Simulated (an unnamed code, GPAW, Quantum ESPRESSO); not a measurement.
# Angle-resolved view of bilayer T-TaS2, part 9 of 9

Wanted: the bands by layer, the work function or ionisation potential, and valence spectra of bilayer T-TaS2. The plain 1×1 cell leaves out the charge-density wave that the real sheet forms.

unnamed code, Quantum ESPRESSO 7.5 and GPAW 26.7.0; DFT, PBE, plane-wave PAW, default files, scalar-relativistic (the session's first sound run).

So far, work function, upper face (eV): step 3 (relaxation, PBE) 5.07; step 4 (layer-resolved bands, DOS and potential, PBE) 5.12; step 5 (with spin–orbit coupling, PBE spin-orbit) 5.12; step 7 (Quantum ESPRESSO: planar potential) 5.11; step 10 (the same cell in GPAW, PBE, GPAW) 5.13.

### Step 11. GPAW with atomic orbitals (continued)

Level of this step: DFT, PBE, PAW datasets of GPAW, numerical atomic orbitals (LCAO), scalar-relativistic (GPAW).

Peaks of A(k,E) at the labelled points: for each region the eleven nearest the zero at most, each over 6 % of that point's highest, and the highest may be left out; weight and spread sum the levels within three half widths or 0.3 eV, so near peaks share levels. Peaks of the spectral function, the first 40 of 66 rows:

```
point  weight on  E (eV)  A (1/eV)  weight near the peak  rms spread of levels (eV)
    K      total    -5.4     7.173                     6                      0.131
    K      total   -3.66     7.344                     6                       0.16
    K      total    1.48     6.968                     6                      0.186
    K      total    1.82     4.673                     6                      0.186
    K        top   -5.32     2.332                 1.762                      0.127
    K        top   -3.64      2.36                  1.88                      0.147
    K        top    1.48     2.766                 2.361                      0.185
    K     middle    -5.5     3.463                 2.475                       0.09
    K     middle   -3.68     2.643                 2.241                       0.18
    K     middle    1.48     1.435                 1.278                      0.193
    K     middle    1.82     1.043                 1.278                      0.193
    Γ      total   -6.78     1.728                     1                          0
    Γ      total   -5.94     1.765                     1                          0
    Γ      total   -3.88     6.534                     4                      0.015
    Γ      total   -3.18     2.194                     1                          0
    Γ      total   -1.86     1.967                     1                          0
    Γ      total   -0.68     6.478                     4                      0.055
    Γ      total    0.12     7.792                     5                      0.072
    Γ      total    0.86     2.316                     2                      0.298
    Γ      total    3.96     3.708                     3                      0.147
    Γ        top   -6.78      0.56                  0.32                          0
    Γ        top   -5.94     0.679                 0.391                          0
    Γ        top   -3.88      2.29                 1.406                      0.015
    Γ        top   -3.18     0.706                 0.312                          0
    Γ        top   -1.86     0.637                 0.327                          0
    Γ        top   -0.68      1.78                 1.058                      0.055
    Γ        top    0.12     3.038                 1.971                      0.068
    Γ        top    0.84     0.669                 0.594                      0.295
    Γ        top    3.96     1.184                 0.959                      0.147
    Γ     middle   -6.78     0.609                  0.36                          0
    Γ     middle   -5.94     0.408                 0.219                          0
    Γ     middle   -3.88     1.954                 1.188                      0.015
    Γ     middle   -3.18     0.783                 0.375                          0
    Γ     middle   -1.86     0.692                 0.347                          0
    Γ     middle   -0.68     2.919                 1.883                      0.055
    Γ     middle    0.14      1.72                 1.058                      0.081
    Γ     middle    0.88     0.983                 0.811                       0.29
    Γ     middle    3.96      1.34                 1.082                      0.147
    M      total    -4.8     2.604                     4                      0.381
    M      total    -4.3     4.145                     5                      0.334
```

The planar mean, electrostatic potential oscillates, so the rows of the table below give means over windows of 1.88 Å about each position, cut where the curve ends. Its maxima inside the range that stand out by 2 % of the span (Å: eV): 8.1: -6.84, 9.9: -6.95, 11.9: 3.76, 13.9: -6.95, 15.7: -6.84. Its minima: 7.5: -17.1, 9.0: -21.5, 10.5: -17.0, 13.3: -17.0, 14.8: -21.5, 16.3: -17.1.

From the Fermi level. Planar mean, electrostatic potential against z; means over each step:

```
z (Å)  planar mean, electrostatic potential (eV)
 0.94                                       5.13
 2.82                                       5.13
 4.70                                       5.11
 6.58                                     -0.994
 8.46                                      -14.1
10.34                                      -9.98
12.22                                     -0.851
14.10                                      -14.2
15.98                                      -10.6
17.86                                       4.09
19.74                                       5.13
21.62                                       5.13
23.50                                       5.13
```

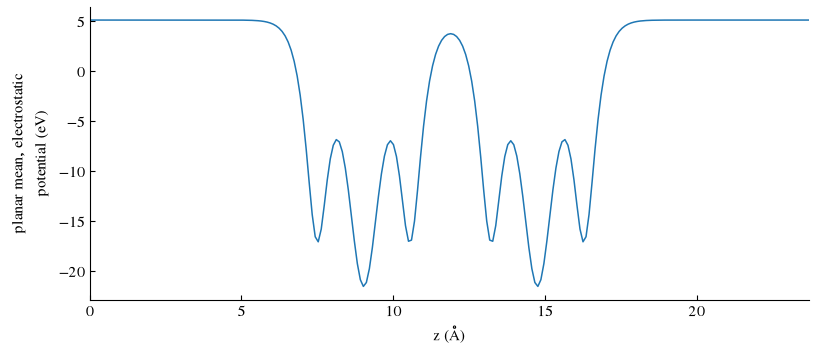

Planar mean, electrostatic potential against z.

The DOS has structure finer than the step of the table below, so its rows give means over 1 eV, whole bins alone (the curve runs from -16.2 to 3.2 eV). Peaks (eV: height): -13.1: 8.79, -5.3: 6.85, -3.9: 12.4, -2.5: 7.41, 0.1: 3.54, 2.3: 4.95, 2.8: 5.74.

The DOS by E, zero at the Fermi level; means over each step:

```
E (eV)  DOS (states/eV/cell)
   -15                 0.353
   -14                  1.63
   -13                  5.99
   -12                0.0273
   -11                     0
   -10                     0
    -9                     0
    -8                     0
    -7                 0.710
    -6                  2.98
    -5                  4.86
    -4                  7.31
    -3                  4.27
    -2                  3.49
    -1                  1.22
     0                  2.62
     1                  2.78
     2                  3.64
```

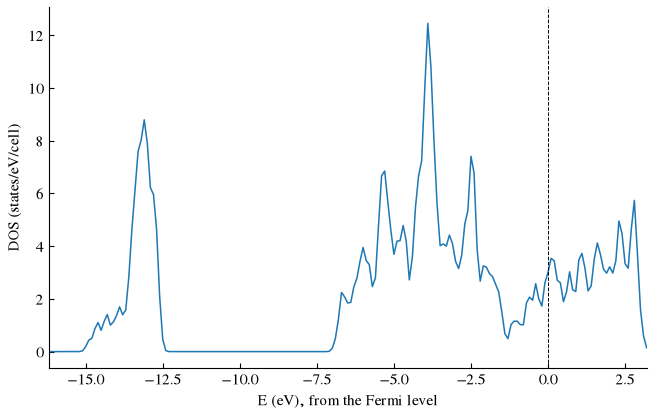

DOS against E.

Levels are drawn here with a half width of 0.2 eV, so heights of A(k,E) don't compare between steps with other widths.

### Step 12. The programs side by side

Each program ran the same cell and functional with its own potentials and basis. Levels are from each run's zero of energy. The LCAO run uses a double-zeta polarised basis, which isn't converged: its levels can miss those of plane waves by tenths of an eV or more, filled ones included.

```
                      quantity  unnamed    QE   GPAW  GPAW LCAO
work function, upper face (eV)    5.12   5.11   5.13       5.13
               level at K (eV)    1.44   1.44   1.43       1.45
               level at K (eV)    1.44   1.44   1.43       1.45
               level at K (eV)    1.48   1.48   1.47       1.48
               level at K (eV)    1.87   1.87   1.86       1.86
               level at Γ (eV)   -0.68  -0.68  -0.67      -0.63
               level at Γ (eV)    0.14   0.14   0.14       0.12
               level at Γ (eV)    0.16   0.17   0.16       0.12
               level at Γ (eV)    0.24   0.24   0.25       0.29
               level at M (eV)   -2.07  -2.08  -2.07      -2.08
               level at M (eV)   -1.83  -1.84  -1.83      -1.84
               level at M (eV)   -1.21  -1.21  -1.20      -1.22
               level at M (eV)   -0.95  -0.95  -0.95      -0.97
```

### Step 13. Results

| Item | Value |
| --- | --- |
| work function | 5.12 eV |

What this shows: The Fermi level of bilayer T-TaS2 lies 5.12 eV below the vacuum. At 21.2 eV the valence spectrum has its highest listed peaks within 10.8 eV at 0.3 eV (Ta 5d), 2.5 eV (S 3p), 3.9 eV (Ta 5d) and 5.2 eV (Ta 5d). At 1486.7 eV the valence spectrum has its highest listed peaks within 13 eV at 0.3 eV (Ta 5d), 2.5 eV (mixed, S 3p leading), 3.9 eV (Ta 5d) and 5.2 eV (Ta 5d), and the deeper S 3s line at 13.1 eV is higher still. The shell named is the one with most of the intensity, cross sections included, not always the one with most states there. In the main run, from 1486.7 eV towards hard X-rays the S 3s share grows by 8 points, as its cross section falls more slowly with photon energy than those of the shells it gains on. With spin-orbit coupling on, the work function stays within 0.02 eV. The plane-wave programs agree on the work function, upper face to 0.01 eV. Over the 12 levels in this table, those of QE differ from the unnamed code's by 0.002 eV on average and 0.007 eV at most, matching each to the nearest level within 0.3 eV. Over the 12 levels in this table, those of GPAW differ from the unnamed code's by 0.005 eV on average and 0.009 eV at most, matching each to the nearest level within 0.3 eV. Over the 12 levels in this table, those of GPAW LCAO differ from the unnamed code's by 0.018 eV on average and 0.047 eV at most, matching each to the nearest level within 0.3 eV. The run has no spin polarisation and ends without a clear gap; magnetic or distorted states weren't searched for. This material forms a charge-density wave below an ordering temperature, which the 1×1 cell can't hold. The in-plane lattice is the parent's, not this functional's own. Small or evenly spaced maxima in the DOS and spectra can be ripples of the k-mesh.

Wall times in the study that this comes from, which may hold more runs than are used here (TaS2, 6 atoms), on shared hosts:

| program | run | level | k-mesh | cutoff | hardware | wall time |
| --- | --- | --- | --- | --- | --- | --- |
| unnamed code | SCF, states at listed k-points, fields at the nuclei and DOS | PBE | 12×12×1 | 420 eV | 4 threads of AMD EPYC 9R14 (Zen 4) | 4.2 s |
| unnamed code | SCF and bands | PBE, spin-orbit | 12×12×1 | 420 eV | 4 threads of AMD EPYC 9R14 (Zen 4) | 54 s |

Each time is that of one step. Some steps read the files of earlier runs, which need not all be listed here.

[Logs are printed without paths, hosts, clocks, repeated set-up lines and the standing remarks that a program may print on its own settings, such as how far it seeks lower states.]

[Hosts, paths, dates, database ids (printed as entryN), source tags and the programs' standing remarks are cut or masked in the printed files.]

[Maps of the electrostatic potential energy from the unnamed code leave out the sawtooth potential of an applied field or a dipole correction, so their vacuum need not be flat; work functions include it.]
